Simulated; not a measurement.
Single-point calculation of Al

The run: single-point calculation of Al (6 atoms in the cell). Method and program: DFT, PBE, plane waves, PAW, no spin polarisation.

The structure derives from an entry of the Crystallography Open Database. Figures and captions count atoms from 1; the log counts them from 0 in places.

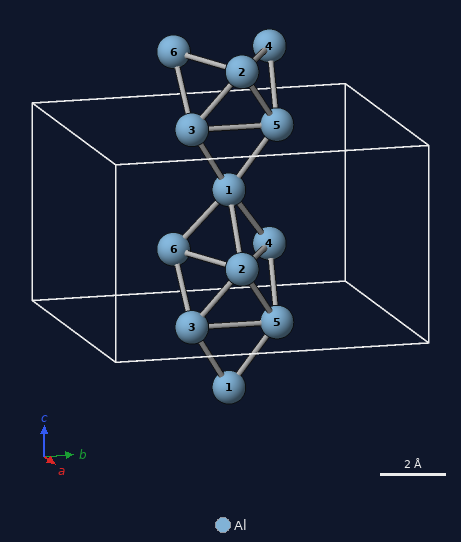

Fig. 1: The structure as given in the input (ball-and-stick view of the cell of the calculation, with the vacuum cut short, seen slightly off an axis; bonded neighbours outside the cell are drawn too; atoms are numbered from 1 in the order of the input). An atom can appear more than once, as a periodic image. Near neighbours in the periodic cell (some may lie outside the picture): Al has 5 Al at 2.52 to 2.77 Å; Al has 4 Al at 2.52 to 2.74 Å; Al has 3 Al at 2.62 to 2.77 Å.

Input:
```yaml
crystal:
  lattice:
    - [11.5, 0.0, 0.0]
    - [0.0, 12.2, 0.0]
    - [0.0, 0.0, 6.2569766839]
  atoms:
    - { symbol: Al, position: [0.4730317797, 0.5, 0.6621726539] }
    - { symbol: Al, position: [0.6004034213, 0.5, 0.3086577625] }
    - { symbol: Al, position: [0.5261365616, 0.3876254177, 0.9995780611] }
    - { symbol: Al, position: [0.4012780586, 0.6264767437, 0.3483400639] }
    - { symbol: Al, position: [0.5261365616, 0.6123745823, 0.9995780611] }
    - { symbol: Al, position: [0.4012780586, 0.3735232563, 0.3483400639] }
basis:
  ecutwfc: 420
  ecutrho_ratio: 12
kpoints:
  mp_grid: { grid: [1, 1, 5] }
hamiltonian:
  xc: pbe
scf:
  occupations: { method: gaussian, width: 0.05 }
output:
  forces: true
  eigenvalues: true
  stress: true
```

Launched with:
```bash
dft run input.yaml --threads 4 --pin off --max-ram 11264MiB --backend cpu --events-out ev --progress --plain --runs-dir out
```

Log:
```
Engine: dft, aarch64-unknown-linux-gnu
Pseudopotentials: kind: paw
Pseudopotential: Al, paw, valence charge 3, recommended cutoff 420 eV (normal), Al.paw
Functional definition: PBE
  parameter kappa = 0.804
  parameter beta = 0.06672455060314922
  exchange = pbe_x(kappa = kappa, mu = beta*pi^2/3)
  correlation = pbe_c(beta = beta)
Crystal: 6 atoms, lattice volume = 877.854 Å³
Basis set: ecut = 420 eV, 17159 PW (Γ), exchange–correlation on 270×288×150 points (8 copies of the dense FFT grid, shifted against one another)
Bands: 15, of which v1, the nominal top of the filled ones, is band 9 counted from 1 (8 counted from 0)
Symmetry: 2 space group operations
Space group: Pm (ITA 6), of the structure as read, at distance tolerance 9.6e-5 Å
k-points: 3 of 5 (time reversal used)
Non-local potential: Al, projectors of the file, l = 0: 2, l = 1: 2, l = 2: 1
PAW form: soft (Blöchl's): semilocal exchange-correlation on the pseudo side does not see the compensation charge
PAW one-centre angular grid: Al, 110 points (default); XC on 64 Gauss nodes
Initial density: superposition of atomic densities (neutral atoms: chi_scale 0, normalization atom), corrected by the library's trained network
Initial wavefunctions: pseudopotential atomic-orbital guess
Functional: x = pbe(κ = 0.804, μ = 0.2195149727645171), c = pbe(β = 0.06672455060314922)
SCF iter   1: F=—  HF=-3218.060046 eV  |F-HF|=—  |Δ(HF+E_count)|=         —  Δρ=2.43e-3  dr2=1.49e-1  ethr=1.77e-3  ⟨swp⟩=9.7  Hψ=379  notcnv=0
preconditioner: auto → Resta (q_TF=auto, 1.427 Å⁻¹)  ε∞=2.3  [insulator: Δε(μ)=0.398 eV  Ē_g=4.754 eV  σ=0.050 eV  W_gap=1.00  n_scr=38 (ndim 8)  ℏωp=5.3 eV  f_vac=0.603  D(μ)=0.00/eV (n_scr^D=0)  ε∞_Penn≈2.3  vacuum switching on, ρ_ref=1.6e-3 e/Å³]
SCF iter   2: F=—  HF=-3218.029981 eV  |F-HF|=—  |Δ(HF+E_count)|=   3.01e-2  Δρ=1.08e-3  dr2=2.98e-2  ethr=8.28e-4  ⟨swp⟩=2.3  Hψ=91  notcnv=0  defer=1
SCF iter   3: F=—  HF=-3218.029564 eV  |F-HF|=—  |Δ(HF+E_count)|=   4.17e-4  Δρ=6.14e-4  dr2=1.71e-2  ethr=1.65e-4  ⟨swp⟩=2.3  Hψ=72  notcnv=0
automatic band count: iteration 3 solves 14 bands in place of 15: the levels show a gap, and the empty bands left out lie too high to hold charge; the band table lists the bands solved (type scf.n_extra_bands for more)
SCF iter   4: F=—  HF=-3218.027952 eV  |F-HF|=—  |Δ(HF+E_count)|=   1.61e-3  Δρ=2.11e-4  dr2=9.76e-4  ethr=9.49e-5  ⟨swp⟩=2.3  Hψ=57  notcnv=0
SCF iter   5: F=—  HF=-3218.028166 eV  |F-HF|=—  |Δ(HF+E_count)|=   2.14e-4  Δρ=4.93e-5  dr2=5.65e-5  ethr=5.42e-6  ⟨swp⟩=2.3  Hψ=65  notcnv=0
SCF iter   6: F=—  HF=-3218.028203 eV  |F-HF|=—  |Δ(HF+E_count)|=   3.64e-5  Δρ=1.91e-5  dr2=8.70e-6  ethr=3.14e-7  ⟨swp⟩=2.3  Hψ=63  notcnv=0
SCF iter   7: F=—  HF=-3218.028205 eV  |F-HF|=—  |Δ(HF+E_count)|=   2.33e-6  Δρ=7.37e-6  dr2=1.37e-6  ethr=4.84e-8  ⟨swp⟩=2.3  Hψ=63  notcnv=0
SCF iter   8: F=—  HF=-3218.028205 eV  |F-HF|=—  |Δ(HF+E_count)|=   4.10e-7  Δρ=2.49e-6  dr2=1.69e-7  ethr=7.61e-9  ⟨swp⟩=2.0  Hψ=59  notcnv=0
SCF iter   9: F=-3218.028205 eV  HF=-3218.028205 eV  |F-HF|=7.25e-9  |Δ(HF+E_count)|=   2.35e-8  Δρ=7.64e-7  dr2=7.78e-9  ethr=5.56e-10  ⟨swp⟩=7.0  Hψ=219  notcnv=0
SCF 1 converged in 9 iterations: F = -3218.028205 eV  dr2 = 7.78e-9
  greatest PAW one-centre occupation: 0.534 electrons in one spin orbital (limit 2), on the Al atom at site 5 (counted from 0), in its partial waves of l = 0
SCF converged after 9 iterations
Free energy (F): -3218.028205 eV
Harris-Foulkes:  -3218.028205 eV  (|F-HF|=7.25e-9)
Internal energy: -3218.028205 eV  (E = F + TS)
E sigma→0 (E₀):  -3218.028205 eV
Entropy (-TS):   -0.000000 eV (-0.000 meV/atom)
Fermi energy:    -2.894757 eV
--- Per-component energies (eV) ---
  E_band       = -107.372594
  E_kinetic    = 118.143880
  E_local      = -940.956640  (includes V_loc(G=0)·N_el)
  E_nonlocal   = 66.889321
  E_hartree    = 413.391409
  E_xc         = -225.409507
  E_vxc        = -155.901276  (∫ρ·V_xc dr)
  E_paw        = -2804.283436  (= ΣΔE_a)
  E_vpaw       = -22.331673  (= ΣTr[D̂ρ^β])
  E_aug_tail   = 0.000000  (compensation charges beyond the density's cutoff)
  E_ewald      = 154.196768
  E_smearing   = -0.000000  (= −TS)
  E_closure    = 0.000000  (closes the sum)
  Σ components = -3218.028205   (vs F -3218.028205, Δ=0.00e0)
--- Forces (eV/Å), atoms counted from 1 ---
  atom   1  Al    -0.01480561     0.00000000     0.01240973
  atom   2  Al     0.02144126     0.00000000     0.00508722
  atom   3  Al    -0.00472516    -0.00456712    -0.01461116
  atom   4  Al     0.00140931     0.00482011     0.00586067
  atom   5  Al    -0.00472516     0.00456712    -0.01461116
  atom   6  Al     0.00140931    -0.00482011     0.00586067
  max |Σ_I F_I| component: 4.03e-6 eV/Å
--- Stress (GPa, compression-positive) ---
        0.003791       0.000000      -0.004501
        0.000000      -0.004030       0.000000
       -0.004501       0.000000       0.012814
  P = ⅓ Tr σ = 0.0042 GPa (0.042 kbar)
--- Band table (eV) ---
  k-point 0: bands = ["-10.9002", "-7.6749", "-7.5912", "-6.9117", "-6.0153", "-4.3723", "-3.7619", "-3.3934", "-3.0582", "-2.7313", "-2.1452", "-1.5782", "-1.2916", "-0.8409"]
  k-point 1: bands = ["-10.7821", "-8.4102", "-7.5921", "-6.4218", "-5.4076", "-4.9253", "-3.6594", "-3.4186", "-3.2778", "-2.4489", "-2.0746", "-1.5276", "-0.8415", "-0.6706"]
  k-point 2: bands = ["-10.5009", "-9.2039", "-7.4246", "-6.2032", "-5.5288", "-4.3460", "-3.8975", "-3.2316", "-3.1449", "-2.5667", "-1.8391", "-1.5366", "-0.8330", "-0.3664"]
```

Summary:

| quantity | value |
| --- | --- |
| outcome | converged |
| electrons treated | 18 |
| free energy | −3218.0282 eV |
| Fermi energy | −2.895 eV |
| gap on the k-point mesh | 0.33 eV |
| largest force (length of the vector) | 0.022 eV/Å |
| hardware | 4 threads of Arm Neoverse V2, 24 GiB of memory available, shared host |
| wall time | 4 s (CPU time 15 s) |
| peak memory | 1.7 GiB |

Notes:

Settings chosen away from the usual ones: basis.ecutrho_ratio set to 12; kpoints.mp_grid.grid set to [1, 1, 5] (from [1, 1, 8]). These settings are looser than, or depart from, a standard set-up, so the numbers are not reference values for this system. So coarse a mesh can miss the band edges, so the true gap of this method can be much smaller, or zero.
